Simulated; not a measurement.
# Run report: LiHf16Te48, single-point calculation (part 1 of 2)

The run: single-point calculation of LiHf16Te48 (defect cell, 65 atoms in the cell). Method and program: DFT PBE, scalar-relativistic, plane waves, PAW, spin-polarised.

The structure derives from a Materials Project entry.

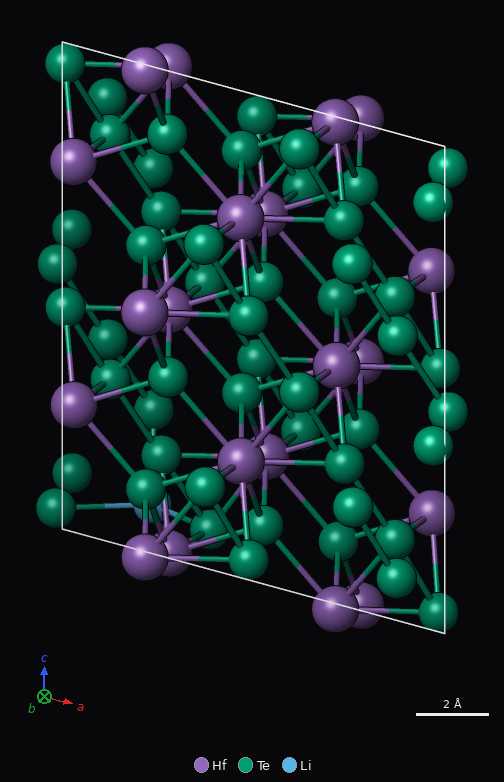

**Figure 1.** The structure (ball-and-stick view of the cell of the calculation, along the b axis). An atom can appear more than once, as a periodic image. Near neighbours in the periodic cell (some may lie outside the picture): Hf has 8 Te at 2.92 to 3.24 Å; Te has 2 Hf at 2.92 to 2.99 Å, 1 Li at 2.68 to 2.82 Å and 2 Te at 2.92 to 3.07 Å; Te has 2 Hf at 2.92 to 2.97 Å and 2 Te at 2.91 to 3.04 Å; Te has 4 Hf at 2.96 to 3.24 Å; Li has 5 Te at 2.68 to 2.82 Å.

## Results in brief

```csv
quantity,value
outcome,converged
electrons treated,1187
free energy,−586825.4234 eV
Fermi energy,10.449 eV
gap on the k-point mesh,none (metallic)
net moment of the cell,0.00 μB
integrated absolute moment,0.00 μB
largest force (length of the vector),0.022 eV/Å
hardware,"8 threads of Intel Xeon (Sapphire Rapids), 32 GiB of memory available, shared host"
wall time,2.9 min (CPU time 22 min)
peak memory,6.4 GiB
```

The program warns: some starting moments were not kept. Spin–orbit coupling is left out, which matters for Hf. The k-point mesh is coarse for a cell of this size, so the results may not be converged.

## The input
```yaml
crystal:
  lattice:
    - [-4.527647, 3.984508, -10.321598]
    - [-7.365859, 3.984508, 10.321598]
    - [11.893506, 7.969015, 1.0e-06]
  atoms:
    - { symbol: Hf, position: [0.7806429033, 0.9484521873, 0.0102661821] }
    - { symbol: Hf, position: [0.2787215079, 0.4447299608, 0.0098207385] }
    - { symbol: Hf, position: [0.0306782309, 0.1988839352, 0.2608574205] }
    - { symbol: Hf, position: [0.5321409584, 0.6982548093, 0.2630038026] }
    - { symbol: Hf, position: [0.2798642474, 0.4491373915, 0.5105136442] }
    - { symbol: Hf, position: [0.7801750127, 0.9491865012, 0.5107792187] }
    - { symbol: Hf, position: [0.52998472, 0.6990174824, 0.7602796706] }
    - { symbol: Hf, position: [0.0293449308, 0.1982885284, 0.7600842118] }
    - { symbol: Hf, position: [0.9659756086, 0.8015915179, 0.2396158467] }
    - { symbol: Hf, position: [0.4670608757, 0.3051395888, 0.2391716308] }
    - { symbol: Hf, position: [0.2152264383, 0.0530282211, 0.4909210506] }
    - { symbol: Hf, position: [0.7163570935, 0.5527353965, 0.4889304065] }
    - { symbol: Hf, position: [0.465462884, 0.3014935227, 0.7384973982] }
    - { symbol: Hf, position: [0.9648853069, 0.8025835933, 0.7368098441] }
    - { symbol: Hf, position: [0.7133514271, 0.5501827042, 0.9885401299] }
    - { symbol: Hf, position: [0.2157960285, 0.0528102843, 0.9880523206] }
    - { symbol: Te, position: [0.9835925278, 0.6693317804, 0.0395973318], spin: 0.2 }
    - { symbol: Te, position: [0.4873657913, 0.1739648417, 0.0409311315] }
    - { symbol: Te, position: [0.2397922249, 0.9263283664, 0.2960851448] }
    - { symbol: Te, position: [0.7379414197, 0.4239402535, 0.2921913474] }
    - { symbol: Te, position: [0.4868846278, 0.1744861948, 0.5420403321] }
    - { symbol: Te, position: [0.9878465289, 0.6728008033, 0.5416392453] }
    - { symbol: Te, position: [0.7362035089, 0.423303312, 0.791267621] }
    - { symbol: Te, position: [0.238304741, 0.9241304011, 0.7914261052] }
    - { symbol: Te, position: [0.7593637017, 0.0760288391, 0.2077267272] }
    - { symbol: Te, position: [0.2590232206, 0.5774893231, 0.2069997921] }
    - { symbol: Te, position: [0.0083186211, 0.32806735, 0.4570107483] }
    - { symbol: Te, position: [0.5085763873, 0.8276049521, 0.4583379716] }
    - { symbol: Te, position: [0.2588182551, 0.5764378987, 0.707878678] }
    - { symbol: Te, position: [0.757852224, 0.0792678057, 0.7069201648] }
    - { symbol: Te, position: [0.5090191527, 0.8296869957, 0.9566468098] }
    - { symbol: Te, position: [0.0077790036, 0.3257195847, 0.9574129065] }
    - { symbol: Te, position: [0.7218575005, 0.772513562, 0.1295346496] }
    - { symbol: Te, position: [0.2188891566, 0.2716851325, 0.1290500057] }
    - { symbol: Te, position: [0.9695915051, 0.0223100069, 0.3790617649] }
    - { symbol: Te, position: [0.4698553345, 0.5236523146, 0.3800884679] }
    - { symbol: Te, position: [0.2190723181, 0.2730319915, 0.6294179312] }
    - { symbol: Te, position: [0.718758286, 0.7727140837, 0.6286533922] }
    - { symbol: Te, position: [0.4689361153, 0.5208394982, 0.8776240606] }
    - { symbol: Te, position: [0.9692742262, 0.0221877059, 0.8789845748] }
    - { symbol: Te, position: [0.0263417714, 0.978910163, 0.1204649781], spin: 0.2 }
    - { symbol: Te, position: [0.5259257514, 0.4786313031, 0.1203358784] }
    - { symbol: Te, position: [0.2767232636, 0.230608446, 0.3711494066] }
    - { symbol: Te, position: [0.7772804789, 0.7294961403, 0.3716959577] }
    - { symbol: Te, position: [0.5258980183, 0.4796043545, 0.6201365734] }
    - { symbol: Te, position: [0.0254153226, 0.9787835352, 0.6207132127] }
    - { symbol: Te, position: [0.7747457876, 0.728648246, 0.8694424865] }
    - { symbol: Te, position: [0.2750613263, 0.2272230928, 0.8694501508] }
    - { symbol: Te, position: [0.8696520253, 0.5459086284, 0.1652670731] }
    - { symbol: Te, position: [0.3738729008, 0.050893711, 0.1665176163] }
    - { symbol: Te, position: [0.1197044454, 0.796046534, 0.4154213067] }
    - { symbol: Te, position: [0.6201037681, 0.2971779834, 0.4144028366] }
    - { symbol: Te, position: [0.370453255, 0.0459707075, 0.6639214281] }
    - { symbol: Te, position: [0.8699162989, 0.5468024384, 0.6642993044] }
    - { symbol: Te, position: [0.6203173338, 0.2956931966, 0.9136976257] }
    - { symbol: Te, position: [0.1177815215, 0.7942888294, 0.9102101476], spin: 0.2 }
    - { symbol: Te, position: [0.8734682873, 0.2042713305, 0.0862633744] }
    - { symbol: Te, position: [0.3857806146, 0.699974768, 0.0818131505] }
    - { symbol: Te, position: [0.125903781, 0.4551412939, 0.3343741793] }
    - { symbol: Te, position: [0.6237157875, 0.9534203591, 0.3354221285] }
    - { symbol: Te, position: [0.3729986515, 0.7051976163, 0.5863968799] }
    - { symbol: Te, position: [0.875751549, 0.2049360895, 0.5845194772] }
    - { symbol: Te, position: [0.6266225785, 0.9554193516, 0.8345398526] }
    - { symbol: Te, position: [0.1243376078, 0.4543188609, 0.8366386243] }
    - { symbol: Li, position: [0.2356237744, 0.8088780171, 0.1008457182], spin: 0.2 }
magnetization:
  spin_polarized: true
basis:
  ecutwfc: 420
  fft_grid_basis: typed
kpoints:
  mp_grid: { grid: [1, 1, 1] }
hamiltonian:
  xc: pbe
  pseudopotentials: { kind: paw }
scf:
  occupations: { method: gaussian, width: 0.05 }
output:
  forces: true
  stress: false
  eigenvalues: true
  bader: true
  write_density: true
  volumetric_format: npy
  populations: true
```

Launched with:
```bash
dft run input.yaml --threads 8 --pin off --max-ram 16384MiB --backend cpu --events-out ev --progress --plain --runs-dir out
```

## Output
```
Engine: dft, x86_64-unknown-linux-gnu
Pseudopotentials: kind: paw
Pseudopotential: Hf, paw, valence charge 26, recommended cutoff 420 eV (normal), Hf.paw
Pseudopotential: Te, paw, valence charge 16, recommended cutoff 420 eV (normal), Te.paw
Pseudopotential: Li, paw, valence charge 3, recommended cutoff 420 eV (normal), Li.paw
Functional definition: PBE
  parameter kappa = 0.804
  parameter beta = 0.06672455060314922
  exchange = pbe_x(kappa = kappa, mu = beta*pi^2/3)
  correlation = pbe_c(beta = beta)
Crystal: 65 atoms, lattice volume = 1956.553 Å³
Basis set: ecut = 420 eV, 38223 PW (Γ), exchange–correlation on 160×180×192 points (8 copies of the dense FFT grid, shifted against one another)
Bands: 713, of which v1, the nominal top of the filled ones, is band 594 counted from 1 (593 counted from 0)
Symmetry: 1 space group operations
Space group: P1 (ITA 1), of the structure as read, at distance tolerance 1.3e-4 Å
Magnetic group: BNS 1.1 (UNI 1), of the structure as read, at distance tolerance 1.3e-4 Å
k-points: 1
Non-local potential: Hf, projectors of the file, l = 0: 3, l = 1: 2, l = 2: 2, l = 3: 3
Non-local potential: Te, projectors of the file, l = 0: 2, l = 1: 2, l = 2: 2, l = 3: 2
Non-local potential: Li, projectors of the file, l = 0: 3, l = 1: 2, l = 2: 1
PAW form: soft (Blöchl's): semilocal exchange-correlation on the pseudo side does not see the compensation charge
PAW one-centre angular grid: Hf, 590 points (default); XC on 64 Gauss nodes
PAW one-centre angular grid: Te, 590 points (default); XC on 64 Gauss nodes
PAW one-centre angular grid: Li, 110 points (default); XC on 64 Gauss nodes
Initial density: superposition of atomic densities (chi_scale 0.1, normalization cell, long waves kept (reshape's long-wave potential 0.38 eV rms))
Starting moments: Σ|m| = 0.8 μB on 4 of 65 sites
Initial wavefunctions: pseudopotential atomic-orbital guess
Functional: x = pbe(κ = 0.804, μ = 0.2195149727645171), c = pbe(β = 0.06672455060314922)
SCF iter   1: F=—  HF=-586874.161240 eV  |F-HF|=—  |Δ(HF+E_count)|=         —  Δρ=3.12e-2 (↑3.12e-2 ↓3.11e-2)  dr2=4.43e2  dr2_m=9.43e-3  M=0.110 μB ∫|m|=0.187 μB  β_m=0.30  ethr=3.10e-3  ⟨swp⟩=6.0  Hψ=4964  notcnv=0
Mixer restart at iter 1: flushing history
preconditioner: auto → Kerker (q_TF=auto, 2.510 Å⁻¹)  [metal: Δε(μ)=0.036 eV  Ē_g=11.447 eV  σ=0.050 eV  W_gap=0.36  n_scr=526 (ndim 8)  ℏωp=20.2 eV  f_vac=0.054  D(μ)=51.11/eV (n_scr^D=334)]
spin=Collinear: Kerker preconditioning applied to the charge; magnetization (m = ρ↑ − ρ↓) channel mixes plain (no charge-response kernel on spin).
SCF iter   2: F=—  HF=-586844.083754 eV  |F-HF|=—  |Δ(HF+E_count)|=    3.01e1  Δρ=1.71e-2 (↑1.71e-2 ↓1.71e-2)  dr2=1.56e2  dr2_m=4.83e-3  M=0.171 μB ∫|m|=0.218 μB  β_m=0.44  ethr=3.10e-3  ⟨swp⟩=3.0  Hψ=2219  notcnv=0  defer=224
SCF iter   3: F=—  HF=-586829.324889 eV  |F-HF|=—  |Δ(HF+E_count)|=    1.48e1  Δρ=6.71e-3 (↑6.71e-3 ↓6.71e-3)  dr2=3.08e1  dr2_m=7.60e-4  M=0.110 μB ∫|m|=0.149 μB  β_m=0.46  ethr=3.10e-3  ⟨swp⟩=3.0  Hψ=2020  notcnv=0  defer=224
SCF iter   4: F=—  HF=-586826.648873 eV  |F-HF|=—  |Δ(HF+E_count)|=    2.68e0  Δρ=3.74e-3 (↑3.74e-3 ↓3.74e-3)  dr2=9.15e0  dr2_m=6.18e-5  M=0.088 μB ∫|m|=0.115 μB  β_m=0.57  ethr=2.60e-3  ⟨swp⟩=2.0  Hψ=1652  notcnv=0  defer=224
SCF iter   5: F=—  HF=-586825.695841 eV  |F-HF|=—  |Δ(HF+E_count)|=   9.53e-1  Δρ=2.47e-3 (↑2.46e-3 ↓2.47e-3)  dr2=1.84e0  dr2_m=8.75e-5  M=0.012 μB ∫|m|=0.038 μB  β_m=0.79  ethr=7.71e-4  ⟨swp⟩=2.0  Hψ=1586  notcnv=0  defer=224
SCF iter   6: F=—  HF=-586825.520583 eV  |F-HF|=—  |Δ(HF+E_count)|=   1.75e-1  Δρ=1.17e-3 (↑1.17e-3 ↓1.17e-3)  dr2=7.76e-1  dr2_m=2.59e-6  M=0.000 μB ∫|m|=0.010 μB  β_m=0.75  ethr=1.55e-4  ⟨swp⟩=2.0  Hψ=2099  notcnv=0  defer=224
SCF iter   7: F=—  HF=-586825.475112 eV  |F-HF|=—  |Δ(HF+E_count)|=   4.55e-2  Δρ=9.57e-4 (↑9.57e-4 ↓9.56e-4)  dr2=4.04e-1  dr2_m=2.67e-6  M=-0.003 μB ∫|m|=0.008 μB  β_m=0.68  ethr=6.54e-5  ⟨swp⟩=2.0  Hψ=2840  notcnv=0  defer=224
SCF iter   8: F=—  HF=-586825.430649 eV  |F-HF|=—  |Δ(HF+E_count)|=   4.45e-2  Δρ=5.44e-4 (↑5.44e-4 ↓5.43e-4)  dr2=9.81e-2  dr2_m=1.49e-6  M=-0.002 μB ∫|m|=0.007 μB  β_m=0.69  ethr=3.41e-5  ⟨swp⟩=2.0  Hψ=2252  notcnv=0  defer=224
preconditioner: auto → Resta (q_TF=auto, 2.510 Å⁻¹)  ε∞=4.4  [insulator: Δε(μ)=0.320 eV  Ē_g=11.006 eV  σ=0.050 eV  W_gap=0.68  n_scr=526 (ndim 8)  ℏωp=20.2 eV  f_vac=0.073  D(μ)=37.90/eV (n_scr^D=212)  ε∞_Penn≈4.4]
spin=Collinear: Resta preconditioning applied to the charge; magnetization (m = ρ↑ − ρ↓) channel mixes plain (no charge-response kernel on spin).
SCF iter   9: F=—  HF=-586825.421667 eV  |F-HF|=—  |Δ(HF+E_count)|=   8.98e-3  Δρ=2.31e-4 (↑2.30e-4 ↓2.31e-4)  dr2=1.02e-2  dr2_m=3.72e-7  M=-0.001 μB ∫|m|=0.004 μB  β_m=0.77  ethr=8.27e-6  ⟨swp⟩=2.0  Hψ=2598  notcnv=0  defer=224
SCF iter  10: F=—  HF=-586825.424024 eV  |F-HF|=—  |Δ(HF+E_count)|=   2.36e-3  Δρ=1.31e-4 (↑1.31e-4 ↓1.31e-4)  dr2=1.03e-2  dr2_m=2.13e-8  M=0.000 μB ∫|m|=0.001 μB  β_m=0.68  ethr=8.62e-7  ⟨swp⟩=2.0  Hψ=2614  notcnv=0  defer=224
SCF iter  11: F=—  HF=-586825.423431 eV  |F-HF|=—  |Δ(HF+E_count)|=   5.93e-4  Δρ=5.68e-5 (↑5.63e-5 ↓5.68e-5)  dr2=1.90e-3  dr2_m=2.82e-8  M=0.000 μB ∫|m|=0.001 μB  β_m=0.65  ethr=8.62e-7  ⟨swp⟩=2.0  Hψ=1554  notcnv=0  defer=224
SCF iter  12: F=—  HF=-586825.423417 eV  |F-HF|=—  |Δ(HF+E_count)|=   1.39e-5  Δρ=2.47e-5 (↑2.44e-5 ↓2.47e-5)  dr2=1.66e-4  dr2_m=7.80e-9  M=0.000 μB ∫|m|=0.001 μB  β_m=0.65  ethr=1.60e-7  ⟨swp⟩=2.0  Hψ=1984  notcnv=0  defer=224
SCF iter  13: F=—  HF=-586825.423437 eV  |F-HF|=—  |Δ(HF+E_count)|=   1.97e-5  Δρ=1.32e-5 (↑1.32e-5 ↓1.32e-5)  dr2=5.44e-5  dr2_m=1.98e-9  M=0.000 μB ∫|m|=0.000 μB  β_m=0.62  ethr=1.40e-8  ⟨swp⟩=2.0  Hψ=2598  notcnv=0  defer=224
SCF iter  14: F=—  HF=-586825.423418 eV  |F-HF|=—  |Δ(HF+E_count)|=   1.88e-5  Δρ=7.18e-6 (↑7.18e-6 ↓7.18e-6)  dr2=7.55e-6  dr2_m=5.43e-10  M=0.000 μB ∫|m|=0.000 μB  β_m=0.74  ethr=4.59e-9  ⟨swp⟩=2.0  Hψ=2582  notcnv=0  defer=224
SCF iter  15: F=—  HF=-586825.423422 eV  |F-HF|=—  |Δ(HF+E_count)|=   4.52e-6  Δρ=4.55e-6 (↑4.55e-6 ↓4.55e-6)  dr2=5.48e-6  dr2_m=1.05e-10  M=0.000 μB ∫|m|=0.000 μB  β_m=0.71  ethr=6.36e-10  ⟨swp⟩=2.0  Hψ=2610  notcnv=0  defer=224
SCF iter  16: F=—  HF=-586825.423423 eV  |F-HF|=—  |Δ(HF+E_count)|=   4.74e-7  Δρ=1.91e-6 (↑1.91e-6 ↓1.91e-6)  dr2=9.07e-7  dr2_m=2.13e-11  M=0.000 μB ∫|m|=0.000 μB  β_m=0.64  ethr=4.62e-10  ⟨swp⟩=2.0  Hψ=2614  notcnv=0  defer=224
SCF iter  17: F=—  HF=-586825.423423 eV  |F-HF|=—  |Δ(HF+E_count)|=   1.66e-7  Δρ=1.03e-6 (↑1.03e-6 ↓1.03e-6)  dr2=2.66e-7  dr2_m=5.79e-12  M=0.000 μB ∫|m|=0.000 μB  β_m=0.56  ethr=7.64e-11  ⟨swp⟩=2.0  Hψ=2614  notcnv=0  defer=224
SCF iter  18: F=-586825.423423 eV  HF=-586825.423423 eV  |F-HF|=1.68e-8  |Δ(HF+E_count)|=   1.65e-8  Δρ=5.91e-7 (↑5.91e-7 ↓5.86e-7)  dr2=7.80e-8  dr2_m=2.73e-12  M=0.000 μB ∫|m|=0.000 μB  ethr=8.42e-12  ⟨swp⟩=13.0  Hψ=8048  notcnv=0
SCF 1 converged in 18 iterations: F = -586825.423423 eV  dr2 = 7.80e-8
  greatest PAW one-centre occupation: 1.000 electrons in one spin orbital (limit 2), on the Li atom at site 64 (counted from 0), in its partial waves of l = 0
```

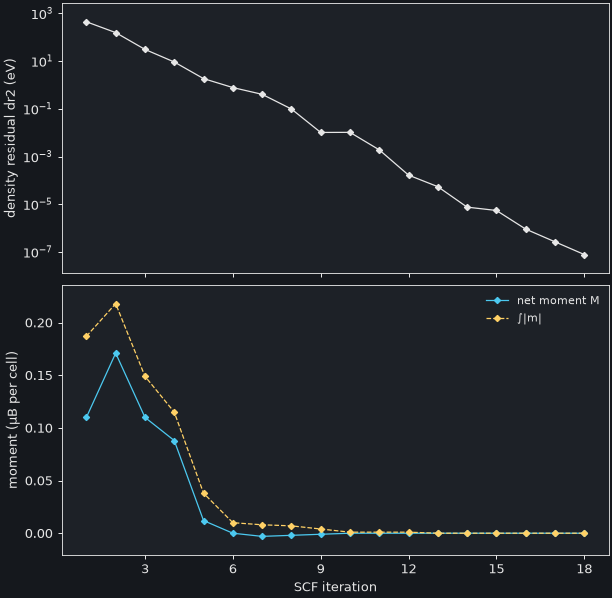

**Figure 2.** Convergence of the self-consistent field: density residual dr2 and magnetic moment against the SCF iteration. The residual falls almost steadily, with no more than small rises. The net moment goes from 0.1 to 0.0 μB per cell, and ∫|m| falls to zero.

```
iteration 18: the least curvature of the free energy that was read at this close is 0.423 (0.695 in the run's own bands): not negative
WARN: the starting moments were not kept: the SCF closed with an absolute magnetisation of 2.9e-5 μB, where they sum to 0.8 μB in size (4 sites). That is at most 0.1 of that sum. Measured as dr2_m measures the in/out step, that magnetisation stands 4.2e-12 eV from none, at or under the dr2_threshold of 1.0e-7 eV: it is no larger than a step whose dr2_m would equal this threshold. The system may hold no moment; this SCF shows only that its start led to no more than that. To try another start: raise the starting moments (crystal.atoms[].spin, magnetization.per_species, magnetization.initial_magnetization, or on a non-collinear deck that types none of these the spinor_matrix: blocks that start its atoms; where the total moment is fixed, keep their sum and leave initial_magnetization as it is; typed ones take the place of any that the run laid by itself, positive ones on a crystal's lanthanoids without a Hubbard term where scf.initial_density.shell_occupations: [] is typed) or, if the notice of its spin-set hold's release reads "site moments contracting" or "site moments show no strong build", lengthen the hold (scf.mixing.spin_hold: { on: { confirm: 4 } }). Each may lead to a state that holds a moment. A second SCF, from the converged charge density, with the starting moments and any scf.initial_density.shell_occupations laid on it anew, would have followed, and was not run: the deck does not ask for one (magnetization.retry_lost_moments is false, the default). To let it run, set magnetization.retry_lost_moments: true and run the deck again, where that key's refused combinations let it; where memory then withholds it, that run's warning says so.
SCF converged after 18 iterations
Magnetization: 0.0000 μB (593.5000 up, 593.5000 down)
Absolute magnetization: 0.0000 μB (∫|ρ↑−ρ↓|, with the PAW one-centre terms)
Spin contamination: 0.0000 ħ² per cell (⟨S²⟩ above its minimum at these occupations)
```
